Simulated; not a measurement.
Run report: CoPtO₂, single-point calculation

The run: single-point calculation of CoPtO₂ (R-3m, 4 atoms in the cell). Method and program: DFT, PBE, PAW with the program's default frozen-core files, scalar-relativistic, spin-polarised.

The structure derives from a Materials Project entry. Its volume is 0.88 times that of the source entry. It belongs to a series of runs on one base structure; here: volume scaled by 0.88, PAW files. Figures and captions count atoms from 1; the log counts them from 0 in places.

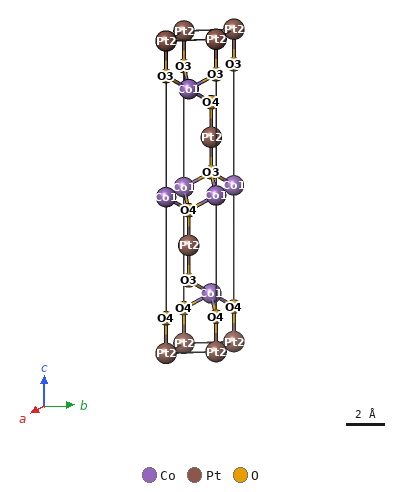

*The structure as given in the input (ball-and-stick view of the cell 3 times as large as that of the calculation, set on its symmetry axes, seen slightly off an axis; atoms are numbered from 1 in the order of the input).*

Near neighbours in the crystal (not all of them lie inside the picture): Co has 6 O at 1.82 Å; Pt has 2 O at 1.92 Å; O has 3 Co at 1.82 Å and 1 Pt at 1.92 Å.

The input:
```yaml
crystal:
  lattice:
    - [1.353355625, 0.7813602344, 5.6916213835]
    - [-1.353355625, 0.7813602344, 5.6916213835]
    - [0.0, -1.5627204689, 5.6916213835]
  atoms:
    - { symbol: Co, position: [0.5, 0.5, 0.5], spin: 2.0 }
    - { symbol: Pt, position: [0.0, 0.0, 0.0], spin: 0.6 }
    - { symbol: O, position: [0.88775597, 0.88775597, 0.88775597] }
    - { symbol: O, position: [0.11224403, 0.11224403, 0.11224403] }
magnetization:
  spin_polarized: true
kpoints:
  mp_grid: { grid: [12, 12, 12] }
scf:
  occupations: { method: fermi_dirac, width: 0.05 }
hamiltonian:
  xc: pbe
  pseudopotentials: { kind: paw }
output:
  forces: true
  stress: true
  eigenvalues: true
  populations: true
  write_density: true
  write_potential: true
  elf: true
  volumetric_format: npy
```

Machine: 2 threads of Arm Neoverse V2, 24 GiB of memory available, shared host.

Launch command:
```bash
dft run input.yaml --threads 2 --pin off --max-ram 6144MiB --backend cpu --events-out ev --progress --plain --runs-dir out
```

Output:
```
basis.fft_grid_basis auto: the FFT boxes are laid along the combinations [[1, -1, 0], [0, 1, 0], [0, -1, 1]] of the cell's own vectors, 2.707, 5.902 and 2.707 Å long. The dense box has 20×40×20 points. Along the cell's own vectors, as sized, it would have 40×40×40, 4.00 times as many. Of the 12 symmetry operations that the crystal satisfies within crystal.symmetry.tolerance (time reversal apart; of a slab, those that keep its plane) the dense box along the cell's own vectors carries 12, and the one as laid loses 8 of those. basis.fft_grid_basis: typed keeps the cell's own vectors: state it where this run's energies or levels are differenced outside the engine with another run's, or held beside a run that keeps those vectors. Those combinations have planes normal to reciprocal vector 3, as the cell's own vectors have. Each planar average written beside output.write_density, output.write_potential has a row for each plane of the box: 20. The volumetric files lie along those combinations, not along the cell's own vectors: a cube or XSF file states them, and fields.json those of NumPy files.
Engine: dft, aarch64-unknown-linux-gnu
Pseudopotentials: kind: paw
Pseudopotential: Co, paw, valence charge 17, recommended cutoff 420 eV (normal), Co.paw
Pseudopotential: Pt, paw, valence charge 18, recommended cutoff 420 eV (normal), Pt.paw
Pseudopotential: O, paw, valence charge 6, recommended cutoff 420 eV (normal), O.paw
Functional definition: PBE
  parameter kappa = 0.804
  parameter beta = 0.06672455060314922
  exchange = pbe_x(kappa = kappa, mu = beta*pi^2/3)
  correlation = pbe_c(beta = beta)
Crystal: 4 atoms, lattice volume = 36.112 Å³
Basis set: ecut = 420 eV, 721 PW (Γ), FFT grids on a1−a2, a2, −a2+a3, exchange–correlation on 40×80×40 points (8 copies of the dense FFT grid, shifted against one another)
Bands: 30, of which v1, the nominal top of the filled ones, is band 24 counted from 1 (23 counted from 0)
Symmetry: 12 space group operations
Space group: R-3m (ITA 166), of the structure as read, at distance tolerance 3.3e-5 Å
Magnetic group: BNS 166.97 (UNI 1327), of the structure as read, at distance tolerance 3.3e-5 Å
k-points: 189 of 1728
Non-local potential: Co, projectors of the file, l = 0: 3, l = 1: 2, l = 2: 3, l = 3: 1
Non-local potential: Pt, projectors of the file, l = 0: 3, l = 1: 2, l = 2: 2, l = 3: 1
Non-local potential: O, projectors of the file, l = 0: 2, l = 1: 2, l = 2: 1
PAW form: soft (Blöchl's): semilocal exchange-correlation on the pseudo side does not see the compensation charge
PAW one-centre angular grid: Co, 590 points (default); XC on 64 Gauss nodes
PAW one-centre angular grid: Pt, 590 points (default); XC on 64 Gauss nodes
PAW one-centre angular grid: O, 110 points (default); XC on 64 Gauss nodes
Initial density: superposition of atomic densities (chi_scale 0.1, normalization cell, long waves kept (reshape's long-wave potential 0.25 eV rms))
Starting moments: Σ|m| = 2.6 μB on 2 of 4 sites
Initial wavefunctions: pseudopotential atomic-orbital guess
Functional: x = pbe(κ = 0.804, μ = 0.2195149727645171), c = pbe(β = 0.06672455060314922)
SCF iter   1: F=—  HF=-18779.164745 eV  |F-HF|=—  |Δ(HF+E_count)|=         —  Δρ=1.87e-1 (↑1.26e-1 ↓1.87e-1)  dr2=2.83e0  dr2_m=7.07e0  M=0.063 μB ∫|m|=0.210 μB  β_m=0.30  ethr=3.10e-3  ⟨swp⟩=5.5  Hψ=41282  notcnv=0
Mixer restart at iter 1: flushing history
preconditioner: auto → none  [insulator: Δε(μ)=0.120 eV  Ē_g=13.120 eV  σ=0.050 eV  W_gap=0.52  n_scr=16 (ndim 8)  ℏωp=34.4 eV  f_vac=0.000  D(μ)=0.79/eV (n_scr^D=2)  ε∞_Penn≈7.9]
SCF iter   2: F=—  HF=-18780.747166 eV  |F-HF|=—  |Δ(HF+E_count)|=    1.58e0  Δρ=1.22e-1 (↑1.22e-1 ↓9.82e-2)  dr2=6.43e-1  dr2_m=3.52e0  M=0.065 μB ∫|m|=0.177 μB  β_m=0.51  ethr=3.10e-3  ⟨swp⟩=3.1  Hψ=22892  notcnv=0  defer=451
preconditioner: auto → Kerker (q_TF=auto, 2.851 Å⁻¹)  [metal: Δε(μ)=0.077 eV  Ē_g=13.199 eV  σ=0.050 eV  W_gap=0.37  n_scr=16 (ndim 8)  ℏωp=34.4 eV  f_vac=0.000  D(μ)=1.06/eV (n_scr^D=4)]
spin=Collinear: Kerker preconditioning applied to the charge; magnetization (m = ρ↑ − ρ↓) channel mixes plain (no charge-response kernel on spin).
SCF iter   3: F=—  HF=-18781.078876 eV  |F-HF|=—  |Δ(HF+E_count)|=   3.32e-1  Δρ=6.39e-2 (↑2.25e-2 ↓6.39e-2)  dr2=5.84e-1  dr2_m=5.11e-1  M=0.022 μB ∫|m|=0.082 μB  β_m=0.55  ethr=1.37e-3  ⟨swp⟩=2.5  Hψ=24455  notcnv=0  defer=571
SCF iter   4: F=—  HF=-18781.542814 eV  |F-HF|=—  |Δ(HF+E_count)|=   4.64e-1  Δρ=7.06e-3 (↑7.06e-3 ↓4.56e-3)  dr2=1.02e-1  dr2_m=5.88e-3  M=0.004 μB ∫|m|=0.021 μB  β_m=0.63  ethr=1.24e-3  ⟨swp⟩=3.0  Hψ=22402  notcnv=0  defer=571
SCF iter   5: F=—  HF=-18781.565959 eV  |F-HF|=—  |Δ(HF+E_count)|=   2.31e-2  Δρ=6.77e-3 (↑6.77e-3 ↓6.65e-3)  dr2=3.96e-2  dr2_m=7.26e-5  M=0.001 μB ∫|m|=0.005 μB  β_m=0.82  ethr=2.17e-4  ⟨swp⟩=2.1  Hψ=16230  notcnv=0  defer=518
SCF iter   6: F=—  HF=-18781.573098 eV  |F-HF|=—  |Δ(HF+E_count)|=   7.14e-3  Δρ=1.70e-3 (↑7.30e-4 ↓1.70e-3)  dr2=1.52e-3  dr2_m=2.47e-4  M=0.000 μB ∫|m|=0.003 μB  β_m=0.82  ethr=8.42e-5  ⟨swp⟩=2.2  Hψ=17030  notcnv=0  defer=518
SCF iter   7: F=—  HF=-18781.573793 eV  |F-HF|=—  |Δ(HF+E_count)|=   6.95e-4  Δρ=9.40e-4 (↑9.40e-4 ↓5.96e-4)  dr2=7.86e-4  dr2_m=1.29e-5  M=-0.000 μB ∫|m|=0.001 μB  β_m=0.91  ethr=3.24e-6  ⟨swp⟩=2.2  Hψ=21819  notcnv=0  defer=477
SCF iter   8: F=—  HF=-18781.573707 eV  |F-HF|=—  |Δ(HF+E_count)|=   8.59e-5  Δρ=2.03e-4 (↑2.03e-4 ↓1.72e-4)  dr2=7.92e-5  dr2_m=1.58e-7  M=-0.000 μB ∫|m|=0.000 μB  β_m=0.96  ethr=1.67e-6  ⟨swp⟩=1.3  Hψ=12205  notcnv=0  defer=429
SCF iter   9: F=—  HF=-18781.573281 eV  |F-HF|=—  |Δ(HF+E_count)|=   4.26e-4  Δρ=8.59e-5 (↑6.83e-5 ↓8.59e-5)  dr2=1.13e-5  dr2_m=3.17e-8  M=-0.000 μB ∫|m|=0.000 μB  β_m=0.98  ethr=1.68e-7  ⟨swp⟩=1.9  Hψ=14057  notcnv=0  defer=425
SCF iter  10: F=—  HF=-18781.573280 eV  |F-HF|=—  |Δ(HF+E_count)|=   7.56e-7  Δρ=2.44e-5 (↑2.14e-5 ↓2.44e-5)  dr2=7.46e-7  dr2_m=1.03e-9  M=-0.000 μB ∫|m|=0.000 μB  β_m=0.99  ethr=2.40e-8  ⟨swp⟩=1.1  Hψ=11495  notcnv=0  defer=421
SCF iter  11: F=—  HF=-18781.573280 eV  |F-HF|=—  |Δ(HF+E_count)|=   1.02e-7  Δρ=6.47e-6 (↑6.47e-6 ↓5.89e-6)  dr2=4.67e-8  dr2_m=5.47e-11  M=0.000 μB ∫|m|=0.000 μB  β_m=0.98  ethr=1.59e-9  ⟨swp⟩=2.2  Hψ=14969  notcnv=0  defer=421
SCF iter  12: F=-18781.573280 eV  HF=-18781.573280 eV  |F-HF|=3.65e-9  |Δ(HF+E_count)|=   7.59e-9  Δρ=2.33e-6 (↑2.22e-6 ↓2.33e-6)  dr2=5.52e-9  dr2_m=1.50e-12  M=-0.000 μB ∫|m|=0.000 μB  ethr=9.95e-11  ⟨swp⟩=10.7  Hψ=71312  notcnv=0
SCF 1 converged in 12 iterations: F = -18781.573280 eV  dr2 = 5.52e-9
  greatest PAW one-centre occupation: 1.001 electrons in one spin orbital (limit 2), on the Co atom at site 0 (counted from 0), in its partial waves of l = 1
```

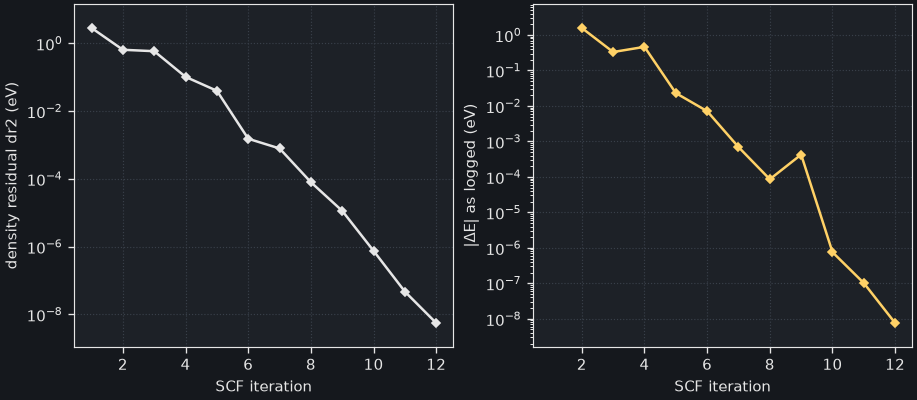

*Convergence of the self-consistent field: density residual dr2 and size of the energy change against the SCF iteration.*

The residual falls at every step.

```
WARN: the starting moments were not kept: the SCF closed with an absolute magnetisation of 1.0e-6 μB, where they sum to 2.6 μB in size (2 sites). That is at most 0.1 of that sum. Measured as dr2_m measures the in/out step, that magnetisation stands 6.0e-13 eV from none, at or under the dr2_threshold of 1.0e-7 eV: it is no larger than a step whose dr2_m would equal this threshold. The system may hold no moment; this SCF shows only that its start led to no more than that. To try another start: raise the starting moments (crystal.atoms[].spin, magnetization.per_species, magnetization.initial_magnetization, or on a non-collinear deck that types none of these the spinor_matrix: blocks that start its atoms; where the total moment is fixed, keep their sum and leave initial_magnetization as it is; typed ones take the place of any that the run laid by itself, positive ones on a crystal's lanthanoids without a Hubbard term where scf.initial_density.shell_occupations: [] is typed) or, if the notice of its spin-set hold's release reads "site moments contracting" or "site moments show no strong build", lengthen the hold (scf.mixing.spin_hold: { on: { confirm: 4 } }). Each may lead to a state that holds a moment. A second SCF, from the converged charge density, with the starting moments and any scf.initial_density.shell_occupations laid on it anew, would have followed, and was not run: the deck does not ask for one (magnetization.retry_lost_moments is false, the default). To let it run, set magnetization.retry_lost_moments: true and run the deck again, where that key's refused combinations let it; where memory then withholds it, that run's warning says so.
SCF converged after 12 iterations
Magnetization: -0.0000 μB (23.5000 up, 23.5000 down)
Absolute magnetization: 0.0000 μB (∫|ρ↑−ρ↓|, with the PAW one-centre terms)
Spin contamination: 0.0000 ħ² per cell (⟨S²⟩ above its minimum at these occupations)
Per-site moments (μB) at R_I (Å): [(-3.1368768308430234e-7, 0.7499810178482083), (-1.3433617348872188e-8, 0.7905775201312918), (2.257162054621715e-7, 0.7499810178482083), (2.2571620547262685e-7, 0.7499810178482087)]
Free energy (F): -18781.573280 eV
Harris-Foulkes:  -18781.573280 eV  (|F-HF|=3.65e-9)
Internal energy: -18781.565607 eV  (E = F + TS)
E sigma→0 (E₀):  -18781.569443 eV
Entropy (-TS):   -0.007673 eV (-1.918 meV/atom)
Fermi energy:    20.065775 eV
--- Per-component energies (eV) ---
  E_band       = -349.089693
  E_kinetic    = 1455.130452
  E_local      = -5326.638089  (includes V_loc(G=0)·N_el)
  E_nonlocal   = 754.627867
  E_hartree    = 2158.670019
  E_xc         = -571.218368
  E_vxc        = -700.576298  (∫ρ·V_xc dr)
  E_paw        = -11286.529593  (= ΣΔE_a)
  E_vpaw       = -848.979954  (= ΣTr[D̂ρ^β])
  E_aug_tail   = 0.004997  (compensation charges beyond the density's cutoff)
  E_ewald      = -5965.612891
  E_smearing   = -0.007673  (= −TS)
  E_closure    = 0.000000  (closes the sum)
  Σ components = -18781.573280   (vs F -18781.573280, Δ=0.00e0)
--- Forces (eV/Å), atoms counted from 1 ---
  atom   1  Co     0.00000000     0.00000000    -0.00000000
  atom   2  Pt    -0.00000000     0.00000000     0.00000000
  atom   3  O     -0.00000000    -0.00000000     0.30470284
  atom   4  O      0.00000000     0.00000000    -0.30470284
  max |Σ_I F_I| component: 7.49e-30 eV/Å
--- Stress (GPa, compression-positive) ---
       48.418511       0.000000       0.000000
        0.000000      48.418511      -0.000000
        0.000000      -0.000000      62.828714
  P = ⅓ Tr σ = 53.2219 GPa (532.219 kbar)
--- Band table (eV; the first three rows and the last of 378) ---
  k-point 0 ↑: bands = ["-79.2955", "-76.1288", "-39.4285", "-39.4285", "-39.4011", "-33.9787", "-33.1223", "-33.1223", "-3.2244", "-0.7729", "8.7149", "11.5773", "12.1765", "12.1765", "14.6036", "15.9666", "15.9666", "16.0022", "16.0022", "17.5259", "17.5259", "17.9851", "17.9851", "18.0781", "22.1197", "22.1197", "23.4875", "25.3171", "29.9846", "31.8003"]
  k-point 1 ↑: bands = ["-79.2934", "-76.1278", "-39.4377", "-39.4306", "-39.3996", "-33.9747", "-33.1541", "-33.1301", "-3.1228", "-0.7681", "8.8343", "11.8081", "11.9067", "12.2244", "14.8343", "15.4348", "15.6625", "15.9077", "16.2390", "17.4473", "17.5923", "17.9110", "18.1368", "18.1407", "21.9365", "22.0396", "23.5911", "25.8190", "30.1872", "32.2164"]
  k-point 2 ↑: bands = ["-79.2877", "-76.1251", "-39.4626", "-39.4364", "-39.3954", "-33.9639", "-33.2404", "-33.1512", "-2.8338", "-0.7579", "9.1595", "11.3813", "12.3546", "12.3802", "14.3967", "15.1232", "15.1394", "15.6807", "16.8255", "16.9638", "17.6049", "17.9218", "18.3393", "18.5264", "21.5537", "21.8367", "23.8069", "27.0034", "30.7597", "33.2671"]
  k-point 188 ↓: bands = ["-79.2955", "-76.1288", "-39.4285", "-39.4285", "-39.4010", "-33.9791", "-33.1223", "-33.1223", "-2.8841", "-1.3509", "10.6053", "11.4243", "12.1962", "12.3400", "12.3400", "15.1508", "15.1508", "16.0141", "16.0141", "17.6154", "17.6154", "18.8672", "19.0574", "19.0574", "21.5646", "21.5646", "24.5609", "24.5839", "28.8760", "32.5239"]
--- Löwdin populations: 4 sites ---
  site symbol       q [e]    m [muB]
     0     Co     15.9969    -0.0000
     1     Pt     17.5312    -0.0000
     2      O      6.6269     0.0000
     3      O      6.6269     0.0000
  spilling = 0.004641 (of n_electrons = 47.000000)
```

File populations.tsv:
```
# site	symbol	l	j	q_up	q_dn
# orbitals = lowdin
# n_electrons = 47.000000
# spilling = 0.004641
0	Co	0_3S	-	0.990994	0.990994
0	Co	0_4S	-	0.224494	0.224494
0	Co	1_3P	-	2.998296	2.998296
0	Co	2_3D	-	3.784663	3.784663
1	Pt	0_5S	-	0.990849	0.990849
1	Pt	0_6S	-	0.446162	0.446162
1	Pt	1_5P	-	2.997637	2.997637
1	Pt	2_5D	-	4.330941	4.330941
2	O	0_2S	-	0.868319	0.868319
2	O	1_2P	-	2.445138	2.445138
3	O	0_2S	-	0.868319	0.868319
3	O	1_2P	-	2.445138	2.445138
```

File rho_z.tsv:
```
# z_ang	rho[e/angstrom^3]	rho_spin[e/angstrom^3]
# format = dft-planar-average/11
# lattice	1.353355625	0.781360234	5.691621384
# lattice	-1.353355625	0.781360234	5.691621384
# lattice	0.000000000	-1.562720469	5.691621383
# sites	4
# site	27	0.000000000	-0.000000000	8.537432075
# site	78	0.000000000	0.000000000	0.000000000
# site	8	0.000000000	-0.000000000	15.158312587
# site	8	0.000000000	-0.000000000	1.916551564
0.000000	1.702297e0	5.588458e-8
0.295113	1.660977e0	5.465284e-8
0.590226	1.542832e0	5.053960e-8
0.885339	1.366564e0	4.200657e-8
1.180452	1.164194e0	2.646041e-8
1.475564	9.859374e-1	3.289488e-9
1.770677	9.014878e-1	-2.411901e-8
2.065790	9.762880e-1	-5.028179e-8
2.360903	1.219816e0	-6.774908e-8
2.656016	1.517781e0	-7.246802e-8
2.951129	1.656138e0	-7.175023e-8
3.246242	1.517781e0	-7.246802e-8
3.541355	1.219816e0	-6.774908e-8
3.836468	9.762880e-1	-5.028179e-8
4.131581	9.014878e-1	-2.411901e-8
4.426693	9.859374e-1	3.289488e-9
4.721806	1.164194e0	2.646041e-8
5.016919	1.366564e0	4.200657e-8
5.312032	1.542832e0	5.053960e-8
5.607145	1.660977e0	5.465284e-8
```

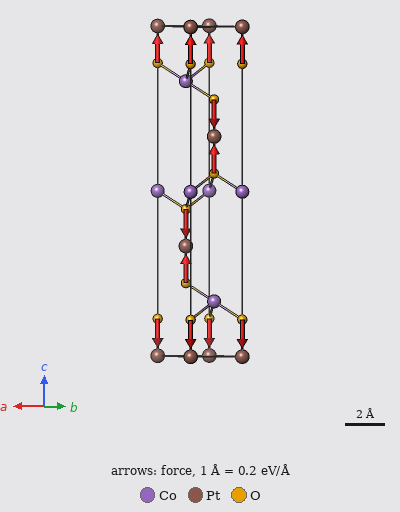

*Forces on the atoms as red arrows (ball-and-stick view of the cell 3 times as large as that of the calculation, set on its symmetry axes, seen at an oblique angle).*

The largest act on O3, O4 (0.30 eV/Å). Atoms are counted from 1 in the order of the input and aren't labelled in the picture. The geometry is not a stationary point of this energy.

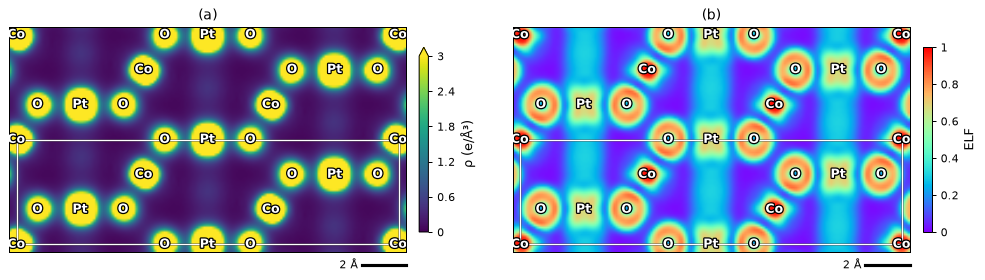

*(a) valence pseudo-density; (b) electron localisation function on the (110) plane of the conventional cell.*

Co–O (1.82 Å): the density is about 0.9 e/Å³ at the midpoint; the ELF is about 0.20 at the midpoint; a polar contact without a shared pair, in a metal. Pt–O (1.92 Å): the density is about 1.1 e/Å³ at the midpoint; the ELF is about 0.20 at the midpoint (a polar contact without a shared pair, in a metal). Away from the nuclei the density in this plane falls to 0.06 e/Å³ at its lowest. The strong features right at Co and Pt lie inside the PAW spheres (semicore, d or f shells) and say nothing about bonding. The fields are those of the smooth PAW valence density.

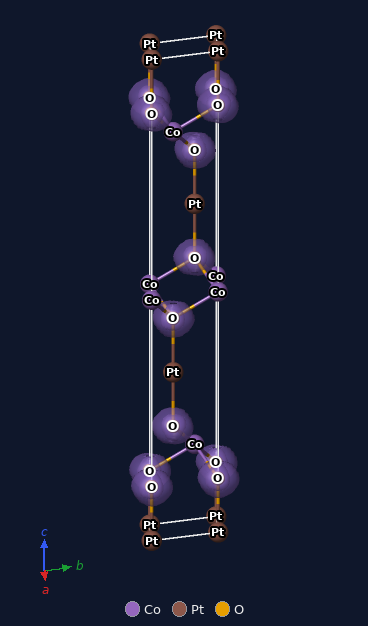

*Isosurface of the ELF at 0.75 (purple), seen at an oblique angle. Only the valence region is drawn (cores and ρ < 0.01 e/Å³ removed). Sticks mark near contacts. The outline is the cell set on symmetry axes.*

Values along the shortest contacts: Co–O (1.82 Å): the ELF is about 0.20 at the midpoint (no shared pair; the contact is polar). Pt–O (1.92 Å): the ELF is about 0.20 at the midpoint (no shared pair; the contact is polar).

Key numbers:

```tsv
quantity	value
outcome	converged
space group (tolerance 0.01 Å)	R-3m (166)
electrons treated	47
free energy	−18781.5733 eV
Fermi energy	20.066 eV
net moment of the cell	0.00 μB
integrated absolute moment	0.00 μB
pressure	53.22 GPa
largest force (length of the vector)	0.305 eV/Å
wall time	16 s (CPU time 32 s)
peak memory	0.58 GiB
```

Remarks:

The program warns: some starting moments were not kept. Spin–orbit coupling is left out, which matters for Pt. The cell is under a pressure of 53 GPa at this level, so it is not at its equilibrium volume.
